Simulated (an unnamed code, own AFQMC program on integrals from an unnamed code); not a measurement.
# CHAl (singlet): quantum Monte Carlo beside coupled cluster, 6-31G

Aim: compute CHAl (singlet) with auxiliary-field quantum Monte Carlo on the same integrals as coupled cluster, and set the energies side by side.

Computed with the unnamed code, Gaussian basis, and an in-house AFQMC program on its integrals; all values are calculated. Level: 6-31G, frozen cores.

Plan: Full CI; PBE (unrestricted); r2SCAN (unrestricted); PBE0 (unrestricted); B3LYP (unrestricted); wB97M-V (unrestricted); B2PLYP (unrestricted); CCSD(T) on RHF; Full CI; CCSDT(Q) on RHF; CCSDTQ on RHF; CCSD(T) on RHF; CCSD(T) on RHF; Phaseless AFQMC, CISD trial on RHF; Phaseless AFQMC, single-determinant trial on RHF; Free-projection AFQMC, CISD trial on RHF; Phaseless AFQMC, first-order trial on RHF; UHF; CCSD(T) on UHF; CCSDT(Q) on UHF; CCSDTQ on UHF; Phaseless AFQMC, CISD trial on UHF; Phaseless AFQMC, single-determinant trial on UHF; Free-projection AFQMC, CISD trial on UHF; Phaseless AFQMC, first-order trial on UHF.

1 further run of the same task is left out (it didn't finish).

### 1 The geometry

The geometry is a PBE0/def2-TZVP stationary point (not a proven minimum).

3 atoms, charge 0, spin multiplicity 1.

Atoms are counted from 1 here; the program's logs count them from 0.

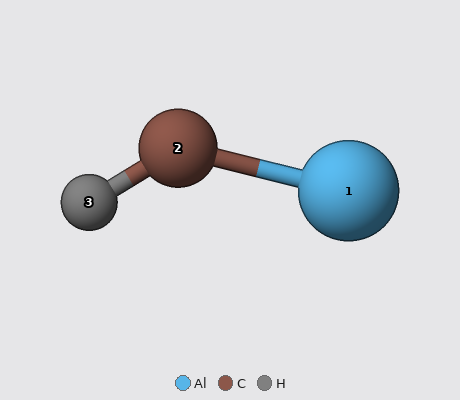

The structure; aluminium blue, carbon brown, hydrogen grey; atoms are numbered from 1 in the order of the file.

### 2 Full CI

in.yaml reads:

```yaml
crystal:
  periodic: [false, false, false]
  atoms:
    - {symbol: Al, position_ang: [0.000000, 0.033682, 0.621048]}
    - {symbol: C, position_ang: [0.000000, -0.124908, -1.222629]}
    - {symbol: H, position_ang: [0.000000, 0.586788, -2.055880]}
basis:
  gaussian: {orbitals: 6-31G}
correlation: {method: fci, electrons: outside_noble_gas}
```

Command:

```sh
dft run in.yaml --threads 1 --pin off --events-out ev --progress --plain --max-ram 1843MiB
```

Log, shortened:

```text
Functional definition: HF
  name "HF"
  cite "Fock, Z. Phys. 61, 126 (1930) doi:10.1007/BF01340294"
  parent pbe
[...]
509 factors; integrals over basis functions are off by at most 1.5e-7 eV
[...]
mean field -7622.99415298 eV, -280.1398680711 hartree, gradient 3.2e-9 eV, S^2 0.000000; 9 other end points of the search recorded, 0 dependent functions left out; unrestricted orbitals would lower it
determinant -7622.99415298 eV, -280.1398680711 hartree, with singles and doubles -7626.18375053 eV, -280.2570836190 hartree
determinant -7622.93594006 eV, -280.1377287858 hartree, with singles and doubles -7626.85662351 eV, -280.2818112450 hartree
unrestricted determinant -7624.39087159 eV, -280.1911965330 hartree, S^2 1.1749
6 core orbitals not correlated: weight in the atoms' cores, before any rotation towards them, 1.000 or more for the frozen orbitals, at most 0.000 for the correlated occupied ones
reference -7622.99415298 eV, -280.1398680711 hartree; 4, 4 occupied and 14, 14 virtual orbitals, 509 factors
state -7627.24582437 eV, -280.2961141128 hartree
6 core orbitals not correlated: weight in the atoms' cores, before any rotation towards them, 1.000 or more for the frozen orbitals, at most 0.000 for the correlated occupied ones
state -7627.24665384 eV, -280.2961445953 hartree
Total energy: -7627.24665384 eV, -280.2961445953 hartree
```

Run time: 65 s. Hardware: 1 thread of Arm Neoverse V1, shared host; peak memory 0.47 GiB.

From the report: 4,682,448 determinants, symmetry A'.

### 3 PBE (unrestricted)

in.yaml, as its differences from that of step 2:

```diff
@@ -8,2 +8,4 @@
   gaussian: {orbitals: 6-31G}
-correlation: {method: fci, electrons: outside_noble_gas}
+magnetization: {spin_polarized: true, initial_magnetization: 0}
+hamiltonian: {xc: {name: PBE}}
+output: {orbitals: {seedname: orbitals}}
```

Same command.

Log, shortened:

```text
Functional definition: PBE
  name "PBE"
  cite "Perdew, Burke & Ernzerhof, Phys. Rev. Lett. 77, 3865 (1996) doi:10.1103/PhysRevLett.77.3865"
  parent pbe
[...]
297 factors; integrals over basis functions are off by at most 2.7e-4 eV
[...]
mean field -7639.34999588 eV, -280.7409342113 hartree, gradient 9.5e-7 eV, S^2 0.989603; 17 other end points of the search recorded, 0 dependent functions left out
reference -7639.35002507 eV, -280.7409352839 hartree; 10, 10 occupied and 14, 14 virtual orbitals, 297 factors
Total energy: -7639.35002507 eV, -280.7409352839 hartree
```

It took 6 s on 1 thread of Arm Neoverse V1, shared host.

From the report: ⟨S²⟩ of the determinant 0.990 (pure singlet: 0.00). The determinant is far from a pure spin state, so its energy mixes those of several spin states (harmless only where they are near-degenerate, as at dissociation).

### 4 r2SCAN (unrestricted)

in.yaml, as its differences from that of step 3:

```diff
@@ -9,3 +9,2 @@
 magnetization: {spin_polarized: true, initial_magnetization: 0}
-hamiltonian: {xc: {name: PBE}}
-output: {orbitals: {seedname: orbitals}}
+hamiltonian: {xc: {name: r2SCAN}}
```

Launched as before.

Log, shortened:

```text
Functional definition: r2SCAN
  name "r2SCAN"
  cite "Furness, Kaplan, Ning, Perdew & Sun, J. Phys. Chem. Lett. 11, 8208 (2020) doi:10.1021/acs.jpclett.0c02405"
  cite "Furness, Kaplan, Ning, Perdew & Sun, J. Phys. Chem. Lett. 11, 9248 (2020) doi:10.1021/acs.jpclett.0c03077"
  parent r2scan
[...]
297 factors; integrals over basis functions are off by at most 2.7e-4 eV
[...]
mean field -7643.10182349 eV, -280.8788113327 hartree, gradient 2.9e-6 eV, S^2 1.045496; 15 other end points of the search recorded, 0 dependent functions left out
reference -7643.10183562 eV, -280.8788117786 hartree; 10, 10 occupied and 14, 14 virtual orbitals, 297 factors
Total energy: -7643.10183562 eV, -280.8788117786 hartree
```

It took 20 s on 1 thread of Arm Neoverse V1, shared host.

From the report: ⟨S²⟩ of the determinant 1.045 (pure singlet: 0.00). The determinant is far from a pure spin state, so its energy mixes those of several spin states (harmless only where they are near-degenerate, as at dissociation).

### 5 PBE0 (unrestricted)

in.yaml, as its differences from that of step 4:

```diff
@@ -9,2 +9,3 @@
 magnetization: {spin_polarized: true, initial_magnetization: 0}
-hamiltonian: {xc: {name: r2SCAN}}
+hamiltonian: {xc: {name: PBE0}}
+output: {orbitals: {seedname: orbitals}}
```

Launched as before.

Log, shortened:

```text
Functional definition: PBE0
  name "PBE0"
  cite "Adamo & Barone, J. Chem. Phys. 110, 6158 (1999) doi:10.1063/1.478522"
  cite "Perdew, Burke & Ernzerhof, Phys. Rev. Lett. 77, 3865 (1996) doi:10.1103/PhysRevLett.77.3865"
  parent pbe
[...]
297 factors; integrals over basis functions are off by at most 2.7e-4 eV
[...]
mean field -7639.99875584 eV, -280.7647756998 hartree, gradient 9.0e-6 eV, S^2 1.040976; 10 other end points of the search recorded, 0 dependent functions left out
reference -7639.99877777 eV, -280.7647765057 hartree; 10, 10 occupied and 14, 14 virtual orbitals, 297 factors
Total energy: -7639.99877777 eV, -280.7647765057 hartree
```

It took 6 s on 1 thread of Arm Neoverse V1, shared host.

From the report: ⟨S²⟩ of the determinant 1.041 (pure singlet: 0.00). The determinant is far from a pure spin state, so its energy mixes those of several spin states (harmless only where they are near-degenerate, as at dissociation).

### 6 B3LYP (unrestricted)

in.yaml, as its differences from that of step 5:

```diff
@@ -9,3 +9,2 @@
 magnetization: {spin_polarized: true, initial_magnetization: 0}
-hamiltonian: {xc: {name: PBE0}}
-output: {orbitals: {seedname: orbitals}}
+hamiltonian: {xc: {name: B3LYP}}
```

The command is unchanged.

Log, shortened:

```text
Functional definition: B3LYP
  name "B3LYP"
  cite "Stephens, Devlin, Chabalowski & Frisch, J. Phys. Chem. 98, 11623 (1994) doi:10.1021/j100096a001"
  cite "Becke, Phys. Rev. A 38, 3098 (1988) doi:10.1103/PhysRevA.38.3098"
  cite "Lee, Yang & Parr, Phys. Rev. B 37, 785 (1988) doi:10.1103/PhysRevB.37.785"
  cite "Vosko, Wilk & Nusair, Can. J. Phys. 58, 1200 (1980) doi:10.1139/p80-159"
[...]
297 factors; integrals over basis functions are off by at most 2.7e-4 eV
[...]
mean field -7645.14900857 eV, -280.9540439969 hartree, gradient 2.1e-6 eV, S^2 1.018413; 11 other end points of the search recorded, 0 dependent functions left out
reference -7645.14918373 eV, -280.9540504338 hartree; 10, 10 occupied and 14, 14 virtual orbitals, 297 factors
Total energy: -7645.14918373 eV, -280.9540504338 hartree
```

Wall time 6 s (1 thread of Arm Neoverse V1, shared host).

From the report: ⟨S²⟩ of the determinant 1.018 (pure singlet: 0.00). The determinant is far from a pure spin state, so its energy mixes those of several spin states (harmless only where they are near-degenerate, as at dissociation).

### 7 wB97M-V (unrestricted)

in.yaml, as its differences from that of step 6:

```diff
@@ -9,2 +9,3 @@
 magnetization: {spin_polarized: true, initial_magnetization: 0}
-hamiltonian: {xc: {name: B3LYP}}
+hamiltonian: {xc: {name: wB97M-V}}
+output: {orbitals: {seedname: orbitals}}
```

The command is unchanged.

Log, shortened:

```text
Functional definition: wB97M-V
  name "wB97M-V"
  cite "Mardirossian & Head-Gordon, J. Chem. Phys. 144, 214110 (2016) doi:10.1063/1.4952647"
  cite "Becke, J. Chem. Phys. 107, 8554 (1997) doi:10.1063/1.475007"
  cite "Vydrov & Van Voorhis, J. Chem. Phys. 133, 244103 (2010) doi:10.1063/1.3521275"
  # Of w^i u^j: cxij and so on, Table III.
[...]
  gx(w, u) = 1 - cx + cx01*u + cx10*w
[...]
297 factors; integrals over basis functions are off by at most 2.7e-4 eV
121 factors; integrals over basis functions are off by at most 2.9e-6 eV
[...]
mean field -7643.40812453 eV, -280.8900676882 hartree, gradient 4.5e-6 eV, S^2 1.016391; 13 other end points of the search recorded, 0 dependent functions left out
reference -7643.40815689 eV, -280.8900688776 hartree; 10, 10 occupied and 14, 14 virtual orbitals, 297 factors
Total energy: -7643.40815689 eV, -280.8900688776 hartree
```

Wall time 59 s (1 thread of Arm Neoverse V1, shared host).

From the report: ⟨S²⟩ of the determinant 1.016 (pure singlet: 0.00). The determinant is far from a pure spin state, so its energy mixes those of several spin states (harmless only where they are near-degenerate, as at dissociation).

### 8 B2PLYP (unrestricted)

in.yaml, as its differences from that of step 7:

```diff
@@ -9,3 +9,3 @@
 magnetization: {spin_polarized: true, initial_magnetization: 0}
-hamiltonian: {xc: {name: wB97M-V}}
-output: {orbitals: {seedname: orbitals}}
+hamiltonian: {xc: {name: B2PLYP}}
+correlation: {electrons: outside_noble_gas}
```

The command is unchanged.

Log, shortened:

```text
Functional definition: B2PLYP
  name "B2PLYP"
  cite "Grimme, J. Chem. Phys. 124, 034108 (2006) doi:10.1063/1.2148954"
  cite "Becke, Phys. Rev. A 38, 3098 (1988) doi:10.1103/PhysRevA.38.3098"
  cite "Lee, Yang & Parr, Phys. Rev. B 37, 785 (1988) doi:10.1103/PhysRevB.37.785"
[...]
297 factors; integrals over basis functions are off by at most 2.7e-4 eV
[...]
mean field -7638.68849063 eV, -280.7166243415 hartree, gradient 2.2e-8 eV, S^2 1.067782; 13 other end points of the search recorded, 0 dependent functions left out
6 core orbitals not correlated: weight in the atoms' cores, before any rotation towards them, 1.000 or more for the frozen orbitals, at most 0.000 for the correlated occupied ones
reference -7638.68860041 eV, -280.7166283759 hartree; 4, 4 occupied and 14, 14 virtual orbitals, 297 factors
second order -2.93654750 eV of doubles, -0.00000000 eV of singles
Total energy: -7639.48146823 eV, -280.7457657311 hartree
```

Wall time 8 s (1 thread of Arm Neoverse V1, shared host).

From the report: ⟨S²⟩ of the determinant 1.068 (pure singlet: 0.00). The determinant is far from a pure spin state, so its energy mixes those of several spin states (harmless only where they are near-degenerate, as at dissociation).

### 9 CCSD(T) on RHF

in.yaml, as its differences from that of step 8:

```diff
@@ -8,4 +8,3 @@
   gaussian: {orbitals: 6-31G}
-magnetization: {spin_polarized: true, initial_magnetization: 0}
-hamiltonian: {xc: {name: B2PLYP}}
-correlation: {electrons: outside_noble_gas}
+magnetization: {spin_polarized: false}
+correlation: {method: ccsd_t, electrons: outside_noble_gas, hamiltonian_folder: ham}
```

The command is unchanged.

Log, shortened:

```text
Functional definition: HF
  name "HF"
  cite "Fock, Z. Phys. 61, 126 (1930) doi:10.1007/BF01340294"
  parent pbe
[...]
297 factors; integrals over basis functions are off by at most 2.7e-4 eV
[...]
mean field -7622.99404737 eV, -280.1398641898 hartree, gradient 2.6e-9 eV, S^2 0.000000; 9 other end points of the search recorded, 0 dependent functions left out; unrestricted orbitals would lower it
[...]
reference -7622.93584918 eV, -280.1377254458 hartree; 4, 4 occupied and 14, 14 virtual orbitals, 297 factors
second order -2.72521689 eV of doubles, -0.00000000 eV of singles
cycle   1  -3.92670726 eV  change   -6.0e-3 eV  update   1.3e-2
[...]
cycle  14  -3.94782353 eV  change   -5.2e-6 eV  update   7.1e-6
perturbative correction -0.30559009 eV, -0.0112302286 hartree
Total energy: -7627.18926280 eV, -280.2940355132 hartree
```

Run time: 1.1 s. Hardware: 1 thread of Arm Neoverse V1, shared host.

From the report: correlation -4.2534 eV; T1 0.128; largest double amplitude 0.17.

This run also writes the integrals to the folder ham.

### 10 Full CI

in.yaml reads:

```yaml
hamiltonian:
  integrals:
    folder: ../ham
correlation: {method: fci}
```

The command is unchanged.

Log:

```text
Functional definition: HF
  name "HF"
  cite "Fock, Z. Phys. 61, 126 (1930) doi:10.1007/BF01340294"
  parent pbe
  exchange = exact_x
  correlation = 0
reference -7622.93584918 eV, -280.1377254458 hartree; 4, 4 occupied and 14, 14 virtual orbitals, 297 factors
state -7627.24655986 eV, -280.2961411413 hartree
Total energy: -7627.24655986 eV, -280.2961411413 hartree
```

Run time: 35 s. Hardware: 1 thread of Arm Neoverse V1, shared host; peak memory 0.46 GiB.

From the report: 4,682,448 determinants.

### 11 CCSDT(Q) on RHF

in.yaml reads:

```yaml
crystal:
  periodic: [false, false, false]
  atoms:
    - {symbol: Al, position_ang: [0.000000, 0.033682, 0.621048]}
    - {symbol: C, position_ang: [0.000000, -0.124908, -1.222629]}
    - {symbol: H, position_ang: [0.000000, 0.586788, -2.055880]}
basis:
  gaussian: {orbitals: 6-31G}
magnetization: {spin_polarized: false}
correlation: {method: ccsdt_q, electrons: outside_noble_gas}
```

Same command.

Log, shortened:

```text
Functional definition: HF
  name "HF"
  cite "Fock, Z. Phys. 61, 126 (1930) doi:10.1007/BF01340294"
  parent pbe
[...]
509 factors; integrals over basis functions are off by at most 1.5e-7 eV
[...]
mean field -7622.99415298 eV, -280.1398680711 hartree, gradient 3.2e-9 eV, S^2 0.000000; 9 other end points of the search recorded, 0 dependent functions left out; unrestricted orbitals would lower it
[...]
reference -7622.93594006 eV, -280.1377287858 hartree; 4, 4 occupied and 14, 14 virtual orbitals, 509 factors
second order -2.72524608 eV of doubles, -0.00000000 eV of singles
cycle   1  -3.16210204 eV  change   -4.4e-1 eV  update   1.2e-1
[...]
cycle  31  -4.27773782 eV  change    1.6e-7 eV  update   1.1e-7
perturbative correction -0.07741313 eV, -0.0028448801 hartree
Total energy: -7627.29109101 eV, -280.2977776312 hartree
```

It took 1.8 s on 1 thread of Arm Neoverse V1, shared host.

From the report: correlation -4.3552 eV; T1 0.151; largest double amplitude 0.27.

### 12 CCSDTQ on RHF

in.yaml, as its differences from that of step 11:

```diff
@@ -9,2 +9,2 @@
 magnetization: {spin_polarized: false}
-correlation: {method: ccsdt_q, electrons: outside_noble_gas}
+correlation: {method: ccsdtq, electrons: outside_noble_gas}
```

The command is unchanged.

Log, shortened:

```text
Functional definition: HF
  name "HF"
  cite "Fock, Z. Phys. 61, 126 (1930) doi:10.1007/BF01340294"
  parent pbe
[...]
509 factors; integrals over basis functions are off by at most 1.5e-7 eV
[...]
mean field -7622.99415298 eV, -280.1398680711 hartree, gradient 3.2e-9 eV, S^2 0.000000; 9 other end points of the search recorded, 0 dependent functions left out; unrestricted orbitals would lower it
[...]
6 core orbitals not correlated: weight in the atoms' cores, before any rotation towards them, 1.000 or more for the frozen orbitals, at most 0.000 for the correlated occupied ones
reference -7622.93594006 eV, -280.1377287858 hartree; 4, 4 occupied and 14, 14 virtual orbitals, 509 factors
second order -2.72524608 eV of doubles, -0.00000000 eV of singles
cycle   1  -3.16210213 eV  change   -4.4e-1 eV  update   1.2e-1
[...]
cycle  32  -4.30799972 eV  change   -2.6e-8 eV  update   5.0e-7
Total energy: -7627.24393978 eV, -280.2960448552 hartree
```

It took 11 s on 1 thread of Arm Neoverse V1, shared host.

From the report: correlation -4.3080 eV; T1 0.149; largest double amplitude 0.29.

(Part 1 of 3 ends here.)
